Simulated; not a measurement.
## Charge state 0 of V_C in C (Fd-3m)

How does the lattice of C (Fd-3m) respond to V_C at charge 0, and which states lie at the filling edge? The model is a cell of 128 host atoms with 1 C taken out.

Calculated with an electronic-structure code; plane-wave PAW DFT, PBEsol; relaxation and single points of a defect supercell.

## Step 1: Starting point

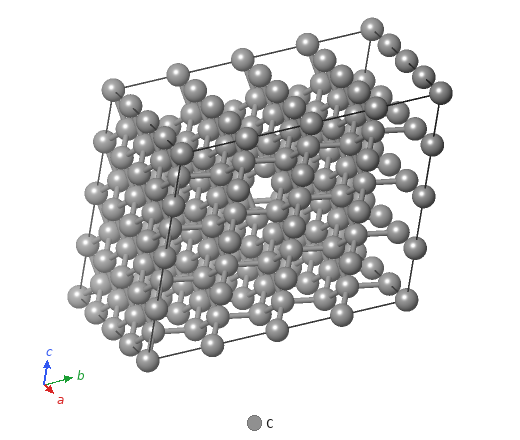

The starting structure, seen slightly off an axis (carbon grey). Bonds to atoms that aren't drawn are left out. Some periodic images of atoms are drawn too.

The cell holds 127 atoms: 127 C. Its edges and angles: a = 10.052 Å, b = 10.052 Å, c = 10.052 Å, α = 60.0°, β = 60.0°, γ = 60.0°. It derives from C (space group Fd-3m). Nearest the centre at fractional (0.500, 0.500, 0.500): C85 at 1.54 Å, C54 at 1.54 Å, C78 at 1.54 Å, C84 at 1.54 Å, C77 at 2.51 Å, C53 at 2.51 Å, C55 at 2.51 Å, C83 at 2.51 Å.

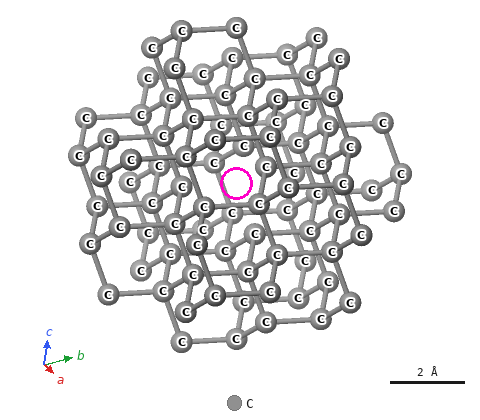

The atoms within 5 Å of the centre. A ring marks the centre wherever it is empty.

Known beforehand: the electronic dielectric constant, 5.87, and the static one, 5.87, from a response run on this crystal (DFPT, PBEsol) at that run's own cell.

The cell's shortest repeat is 10.1 Å.

## Step 2: Geometry, PBEsol

Each atom starts 0.05 Å or so off its site in a random direction: a symmetric start keeps its symmetry, and would miss off-centre moves and Jahn–Teller distortions. Forces are taken at one point at (¼, ¼, ¼).

Input file q0.relax/input.yaml:

```yaml
crystal:
  lattice:
    - [0.0, 1.77688093, 1.77688093]
    - [1.77688093, 0.0, 1.77688093]
    - [1.77688093, 1.77688093, 0.0]
  atoms:
    - { symbol: C, position: [0.0, 0.0, 0.0] }
    - { symbol: C, position: [0.25, 0.25, 0.25] }
  supercell: [4, 4, 4]
  defects: [{ vacancy: 84 }]
basis:
  ecutwfc: 420
  xc_grid: 2
hamiltonian:
  xc: pbesol
  pseudopotentials: { kind: paw, paw: { folder: soft_1 }, xc_functional: pbe }
kpoints:
  mp_grid: { grid: [1, 1, 1], shift: [0.25, 0.25, 0.25] }
scf:
  occupations: { method: fixed }
  max_iter: 100
output:
  forces: true
  charged_corrections: { epsilon: 5.87, static_epsilon: 5.87 }
relax:
  f_tol: 0.02
  max_steps: 80
  random_displacement: { amplitude: 0.05, seed: 2443 }
checkpoint:
  write: "../q0.relax.run"
  compress: false
  write_wavefunctions: true
  write_every: 100000
```

The run is started by

```bash
$ dft run input.yaml --threads 8 --pin off --max-ram 15073MiB --backend cpu --events-out ev --progress --plain --runs-dir out
```

Numbers of over 12 decimals in the logs are rounded to 6 here.

What it wrote:

```text
[... repeated set-up lines and file paths are left out, and long positions are rounded to six places ...]
Engine: dft, aarch64-unknown-linux-gnu
Pseudopotentials: kind: paw
Pseudopotential: C, paw, valence charge 4, recommended cutoff 420 eV (normal), soft_1/C.paw
Functional definition: PBEsol
  exchange = pbesol_x
  correlation = pbesol_c
Crystal: 127 atoms, lattice volume = 718.100 Å³
Basis set: ecut = 420 eV, 14163 PW (Γ), exchange–correlation on 144×144×144 points (8 copies of the dense FFT grid, shifted against one another)
Bands: 381, of which v1, the nominal top of the filled ones, is band 254 counted from 1 (253 counted from 0)
Symmetry: 1 space group operations
k-points: 1
Non-local potential: C, projectors of the file, l = 0: 2, l = 1: 2, l = 2: 1
PAW form: soft (Blöchl's): semilocal exchange-correlation on the pseudo side does not see the compensation charge
PAW frozen core: C, regenerated for the run's functional, and the local potential with it (the file was generated under x = pbe(κ = 0.804, μ = 0.219515), c = pbe(β = 0.066725))
PAW one-centre angular grid: C, 110 points (default); XC on 64 Gauss nodes
Initial density: superposition of atomic densities (chi_scale 0.1, normalization cell)
Initial wavefunctions: pseudopotential atomic-orbital guess
Functional: x = pbesol(κ = 0.804, μ = 0.123457), c = pbesol(β = 0.046)
SCF iter   1: F=—  HF=-31345.708847 eV  |F-HF|=—  |Δ(HF+E_count)|=         —  Δρ=1.40e-1  dr2=1.00e2  ethr=3.10e-3  ⟨swp⟩=5.0  Hψ=1288  notcnv=0  defer=125
preconditioner: auto → Resta (q_TF=auto, 2.575 Å⁻¹)  ε∞=4.3  [insulator: Δε(μ)=0.331 eV  Ē_g=17.112 eV  n_scr=180 (ndim 8)  ℏωp=31.2 eV  f_vac=0.000  ε∞_Penn≈4.3]
SCF iter   2: F=—  HF=-31320.309810 eV  |F-HF|=—  |Δ(HF+E_count)|=    2.54e1  Δρ=8.10e-2  dr2=3.95e1  ethr=3.10e-3  ⟨swp⟩=3.0  Hψ=646  notcnv=0  defer=125
SCF iter   3: F=—  HF=-31315.640420 eV  |F-HF|=—  |Δ(HF+E_count)|=    4.67e0  Δρ=5.36e-2  dr2=3.06e1  ethr=3.10e-3  ⟨swp⟩=4.0  Hψ=527  notcnv=0  defer=125
SCF iter   4: F=—  HF=-31309.781849 eV  |F-HF|=—  |Δ(HF+E_count)|=    5.86e0  Δρ=2.89e-2  dr2=9.45e0  ethr=3.10e-3  ⟨swp⟩=3.0  Hψ=436  notcnv=0  defer=120
SCF iter   5: F=—  HF=-31308.339901 eV  |F-HF|=—  |Δ(HF+E_count)|=    1.44e0  Δρ=1.79e-2  dr2=3.44e0  ethr=1.86e-3  ⟨swp⟩=3.0  Hψ=393  notcnv=0  defer=122
SCF iter   6: F=—  HF=-31308.300268 eV  |F-HF|=—  |Δ(HF+E_count)|=   3.96e-2  Δρ=2.36e-2  dr2=6.46e0  ethr=6.78e-4  ⟨swp⟩=3.0  Hψ=414  notcnv=0  defer=125
SCF iter   7: F=—  HF=-31307.921622 eV  |F-HF|=—  |Δ(HF+E_count)|=   3.79e-1  Δρ=2.93e-3  dr2=7.76e-2  ethr=6.78e-4  ⟨swp⟩=2.0  Hψ=266  notcnv=0  defer=119
SCF iter   8: F=—  HF=-31307.917872 eV  |F-HF|=—  |Δ(HF+E_count)|=   3.75e-3  Δρ=5.01e-3  dr2=2.90e-1  ethr=1.53e-5  ⟨swp⟩=3.0  Hψ=308  notcnv=0  defer=125
SCF iter   9: F=—  HF=-31307.913739 eV  |F-HF|=—  |Δ(HF+E_count)|=   4.13e-3  Δρ=1.54e-3  dr2=2.26e-2  ethr=1.53e-5  ⟨swp⟩=2.0  Hψ=266  notcnv=0  defer=124
SCF iter  10: F=—  HF=-31307.913500 eV  |F-HF|=—  |Δ(HF+E_count)|=   2.39e-4  Δρ=2.81e-3  dr2=9.31e-2  ethr=4.45e-6  ⟨swp⟩=2.0  Hψ=305  notcnv=0  defer=118  recentre
SCF iter  11: F=—  HF=-31307.917028 eV  |F-HF|=—  |Δ(HF+E_count)|=   3.53e-3  Δρ=5.32e-3  dr2=3.22e-1  ethr=4.45e-6  ⟨swp⟩=2.0  Hψ=306  notcnv=0  defer=118
SCF iter  12: F=—  HF=-31307.912081 eV  |F-HF|=—  |Δ(HF+E_count)|=   4.95e-3  Δρ=1.51e-3  dr2=2.53e-2  ethr=4.45e-6  ⟨swp⟩=2.0  Hψ=266  notcnv=0  defer=118
SCF iter  13: F=—  HF=-31307.911725 eV  |F-HF|=—  |Δ(HF+E_count)|=   3.56e-4  Δρ=1.98e-3  dr2=4.51e-2  ethr=4.45e-6  ⟨swp⟩=2.0  Hψ=266  notcnv=0  defer=118
SCF iter  14: F=—  HF=-31307.913089 eV  |F-HF|=—  |Δ(HF+E_count)|=   1.36e-3  Δρ=3.80e-3  dr2=1.67e-1  ethr=4.45e-6  ⟨swp⟩=2.0  Hψ=266  notcnv=0  defer=118  recentre
SCF iter  15: F=—  HF=-31307.911194 eV  |F-HF|=—  |Δ(HF+E_count)|=   1.90e-3  Δρ=3.29e-4  dr2=1.27e-3  ethr=4.45e-6  ⟨swp⟩=2.0  Hψ=266  notcnv=0  defer=118
SCF iter  16: F=—  HF=-31307.910312 eV  |F-HF|=—  |Δ(HF+E_count)|=   8.82e-4  Δρ=1.97e-5  dr2=3.26e-6  ethr=2.51e-7  ⟨swp⟩=2.0  Hψ=386  notcnv=0  defer=118
SCF iter  17: F=-31307.910303 eV  HF=-31307.910310 eV  |F-HF|=7.02e-6  |Δ(HF+E_count)|=   2.39e-6  Δρ=2.63e-5  dr2=8.25e-6  ethr=6.42e-10  ⟨swp⟩=4.0  Hψ=801  notcnv=0
SCF 1 converged in 17 iterations: F = -31307.910303 eV  dr2 = 8.25e-6
  greatest PAW one-centre occupation: 0.654 electrons in one spin orbital (limit 2), on the C atom at site 68 (counted from 0), in its partial waves of l = 0
relax step   1: F+E_penalty+E_count = -31307.91030265 eV  Δ(F+E_penalty+E_count) = +0.000e0 eV  max|allowed force component| = 3.692e0 eV/Å  Δτ_max = 0.0000 Å  (17 SCF iters, dr2 threshold 1.00e-5 eV, accepted)
[... the SCF cycles and remarks between the steps are left out from here to the last step ...]
relax step   2: F+E_penalty+E_count = -31314.51506448 eV  Δ(F+E_penalty+E_count) = -6.605e0 eV  max|allowed force component| = 2.226e0 eV/Å  Δτ_max = 0.1193 Å  (8 SCF iters, dr2 threshold 1.00e-4 eV, accepted)
relax step   3: F+E_penalty+E_count = -31316.05861672 eV  Δ(F+E_penalty+E_count) = -1.544e0 eV  max|allowed force component| = 7.344e-1 eV/Å  Δτ_max = 0.0679 Å  (8 SCF iters, dr2 threshold 1.00e-4 eV, accepted)
relax step   4: F+E_penalty+E_count = -31315.94905465 eV  Δ(F+E_penalty+E_count) = +1.096e-1 eV  max|allowed force component| = 1.434e0 eV/Å  Δτ_max = 0.0687 Å  (8 SCF iters, dr2 threshold 5.87e-5 eV, rejected (line search))
relax step   5: F+E_penalty+E_count = -31316.09819647 eV  Δ(F+E_penalty+E_count) = -3.958e-2 eV  max|allowed force component| = 5.089e-2 eV/Å  Δτ_max = 0.0227 Å  (9 SCF iters, accepted)
relax step   6: F+E_penalty+E_count = -31316.09858219 eV  Δ(F+E_penalty+E_count) = -3.857e-4 eV  max|allowed force component| = 2.600e-2 eV/Å  Δτ_max = 0.0028 Å  (6 SCF iters, accepted)
SCF iter   1: F=—  HF=-31316.099470 eV  |F-HF|=—  |Δ(HF+E_count)|=         —  Δρ=1.60e-4  dr2=1.52e-4  ethr=2.77e-7  ⟨swp⟩=5.0  Hψ=719  notcnv=0  defer=125
SCF iter   2: F=—  HF=-31316.099417 eV  |F-HF|=—  |Δ(HF+E_count)|=   5.30e-5  Δρ=1.06e-4  dr2=9.70e-5  ethr=2.99e-8  ⟨swp⟩=2.0  Hψ=436  notcnv=0  defer=119
SCF iter   3: F=—  HF=-31316.098744 eV  |F-HF|=—  |Δ(HF+E_count)|=   6.73e-4  Δρ=2.31e-4  dr2=6.51e-4  ethr=1.91e-8  ⟨swp⟩=3.0  Hψ=463  notcnv=0  defer=119
SCF iter   4: F=—  HF=-31316.098706 eV  |F-HF|=—  |Δ(HF+E_count)|=   3.73e-5  Δρ=1.36e-5  dr2=1.41e-6  ethr=1.91e-8  ⟨swp⟩=2.0  Hψ=318  notcnv=0  defer=119
SCF iter   5: F=—  HF=-31316.098707 eV  |F-HF|=—  |Δ(HF+E_count)|=   2.09e-8  Δρ=1.23e-5  dr2=1.80e-6  ethr=2.78e-10  ⟨swp⟩=2.0  Hψ=462  notcnv=0  defer=119
SCF iter   6: F=—  HF=-31316.098706 eV  |F-HF|=—  |Δ(HF+E_count)|=   9.80e-8  Δρ=5.08e-6  dr2=2.76e-7  ethr=2.78e-10  ⟨swp⟩=2.0  Hψ=275  notcnv=0  defer=119
SCF iter   7: F=-31316.098706 eV  HF=-31316.098706 eV  |F-HF|=7.73e-9  |Δ(HF+E_count)|=   1.71e-8  Δρ=1.21e-6  dr2=1.21e-8  ethr=1.97e-11  ⟨swp⟩=4.0  Hψ=777  notcnv=0
SCF 7 converged in 7 iterations: F = -31316.098706 eV  dr2 = 1.21e-8
relax step   7: F+E_penalty+E_count = -31316.09870638 eV  Δ(F+E_penalty+E_count) = -1.242e-4 eV  max|allowed force component| = 3.337e-3 eV/Å  Δτ_max = 0.0029 Å  (7 SCF iters, accepted)
NSCF: frozen V_eff on 1 k-points
the band table was solved once a step of the walk had ended and its energy, with any forces and stress, was formed, with the checks that follow a solve (1868 applications of the Hamiltonian). They found nothing against the state; [...]
SCF converged after 7 iterations
Free energy (F): -31316.098706 eV
Harris-Foulkes:  -31316.098706 eV  (|F-HF|=7.73e-9)
Internal energy: -31316.098706 eV  (E = F + TS)
E sigma→0 (E₀):  -31316.098706 eV
Fermi energy:    14.728172 eV
--- Per-component energies (eV) ---
  E_band       = 2200.218895
  E_kinetic    = 11430.211473
  E_local      = -7176.261874  (includes V_loc(G=0)·N_el)
  E_nonlocal   = 2918.739912
  E_hartree    = 1741.007606
  E_xc         = -6022.882331
  E_vxc        = -7461.430420  (∫ρ·V_xc dr)
  E_paw        = -12202.932909  (= ΣΔE_a)
  E_vpaw       = -993.057881  (= ΣTr[D̂ρ^β])
  E_aug_tail   = 0.002581  (compensation charges beyond the density's cutoff)
  E_ewald      = -22006.662927
  E_core_change = 2.679762  (= ΣΔE_core)
  E_smearing   = -0.000000  (= −TS)
  E_closure    = -0.000000  (closes the sum)
  Σ components = -31316.098706   (vs F -31316.098706, Δ=0.00e0)
--- Forces (eV/Å), atoms counted from 1 ---
  atom   1  C     -0.00027678     0.00018823    -0.00027130
  atom   2  C      0.00066764     0.00011282     0.00033358
  [... 50 atoms left out ...]
  atom  53  C     -0.00207321     0.00045851     0.00041775
  atom  54  C      0.00078910     0.00034750    -0.00093711
  atom  55  C     -0.00155133     0.00024068     0.00165436
  [... 5 atoms left out ...]
  atom  61  C      0.00020947     0.00180191     0.00124347
  [... 16 atoms left out ...]
  atom  78  C      0.00068355     0.00000509     0.00298775
  atom  79  C      0.00216334     0.00059796    -0.00254721
  [... 4 atoms left out ...]
  atom  84  C     -0.00007572     0.00134516    -0.00078302
  atom  85  C     -0.00017724    -0.00333682    -0.00060439
  [... 6 atoms left out ...]
  atom  92  C      0.00064927    -0.00006623     0.00006544
  [... 15 atoms left out ...]
  atom 108  C     -0.00059810    -0.00075416     0.00052505
  [... 19 atoms left out ...]
  max |Σ_I F_I| component: 4.20e-5 eV/Å
--- Band table (eV) ---
  k-point 0: bands = ["-8.1748", "-7.3123", "-6.7646", "-6.7582", [... 373 left out ...] "24.1650", "24.1978", "24.3395", "24.3581"]
--- Relaxed structure (7 steps of the walk, 6 accepted, 0 SCFs on fresh bases) ---
  F+E_penalty+E_count = -31316.09870638 eV   max|allowed force component| = 3.337e-3 eV/Å
  atoms:
    - { symbol: C, position: [-1.0089740034886918e-5, -0.000228, -0.000148] }
    - { symbol: C, position: [0.062308, 0.062832, 0.062169] }
    [... 50 atoms left out ...]
    - { symbol: C, position: [0.249216, 0.501712, 0.497871] }
    - { symbol: C, position: [0.299589, 0.569436, 0.559090] }
    - { symbol: C, position: [0.255558, 0.499900, 0.743781] }
    [... 5 atoms left out ...]
    - { symbol: C, position: [0.249950, 0.749872, 0.497773] }
    [... 16 atoms left out ...]
    - { symbol: C, position: [0.569758, 0.303357, 0.569626] }
    - { symbol: C, position: [0.501764, 0.250530, 0.750191] }
    [... 4 atoms left out ...]
    - { symbol: C, position: [0.559232, 0.569440, 0.299443] }
    - { symbol: C, position: [0.571153, 0.557312, 0.571019] }
    [... 6 atoms left out ...]
    - { symbol: C, position: [0.500629, 0.743499, 0.500492] }
    [... 15 atoms left out ...]
    - { symbol: C, position: [0.750333, 0.250528, 0.501626] }
    [... 19 atoms left out ...]
```

Wall time 2 min (8 threads of Arm Neoverse N1, shared host); peak memory 1.9 GiB.

The steps of the relaxation:

| step | energy less that of the first step (eV) | largest force component (eV/Å) |
| --- | --- | --- |
| 1 | 0.0000 | 3.6924 |
| 2 | -6.6048 | 2.2256 |
| 3 | -8.1483 | 0.7344 |
| 4 | -8.0388 | 1.4343 |
| 5 | -8.1879 | 0.0509 |
| 6 | -8.1883 | 0.0260 |
| 7 | -8.1884 | 0.0033 |

Relaxation step 4 was tried and not accepted.

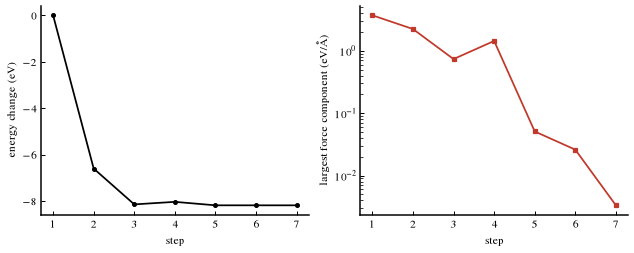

Energy and largest force along the relaxation.

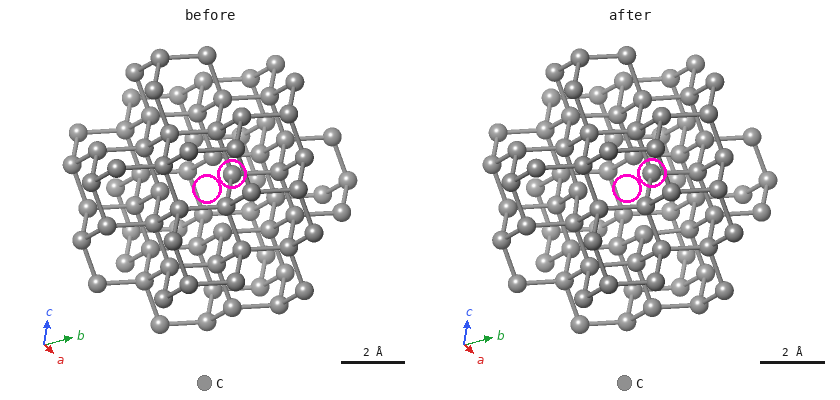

Before and after: the atoms that start within 5 Å of the centre. C85, which moves most, is ringed if it is among them. A ring with no atom in it marks the empty centre.

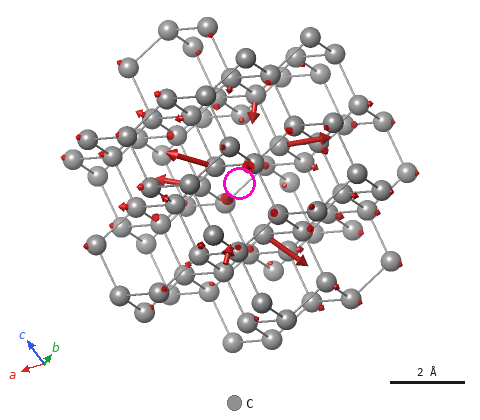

Displacements in the relaxation from the typed sites near the centre, exaggerated, the mean shift taken out; the longest in the cell stands for 0.13 Å. A ring marks the centre wherever it is empty.

The atoms that moved most (Å, from the sites as typed, ahead of the random displacement, the mean shift of all atoms taken out):

```
atom      dx      dy      dz  length
 C85   0.026   0.123   0.026   0.128
 C84  -0.042  -0.115   0.027   0.125
 C54   0.027  -0.115  -0.042   0.125
 C78  -0.012   0.103  -0.012   0.105
 C77   0.043   0.003   0.043   0.060
C114   0.040  -0.004  -0.043   0.059
 C55  -0.043  -0.004   0.040   0.059
 C92  -0.041   0.009  -0.041   0.058
```

The largest force component ends at 0.0033 eV/Å, within the tolerance of 0.02 eV/Å. The energy fell by 8.19 eV, counted from the randomly displaced start.

Neighbours of the ideal centre at the end:

| atom | distance (Å) |
| --- | --- |
| C78 | 1.615 |
| C85 | 1.639 |
| C54 | 1.646 |
| C84 | 1.647 |
| C92 | 2.453 |
| C55 | 2.454 |
| C77 | 2.454 |
| C114 | 2.455 |
| C79 | 2.511 |
| C108 | 2.512 |
| C61 | 2.513 |
| C90 | 2.513 |

(Part 1 of 2 ends here.)

[Logs are printed without paths, hosts, clocks, repeated set-up lines and the standing remarks that a program may print on its own settings, such as how far it seeks lower states.]

[Hosts, paths, dates, database ids (printed as entryN), source tags and the programs' standing remarks are cut or masked in the printed files.]

[A defect's name tells the site on which it was built; relaxed atoms can leave that site.]

[For some hosts the program warned that the k-mesh of the response run may be too coarse for force constants and the static dielectric constant; such warnings are not shown here.]
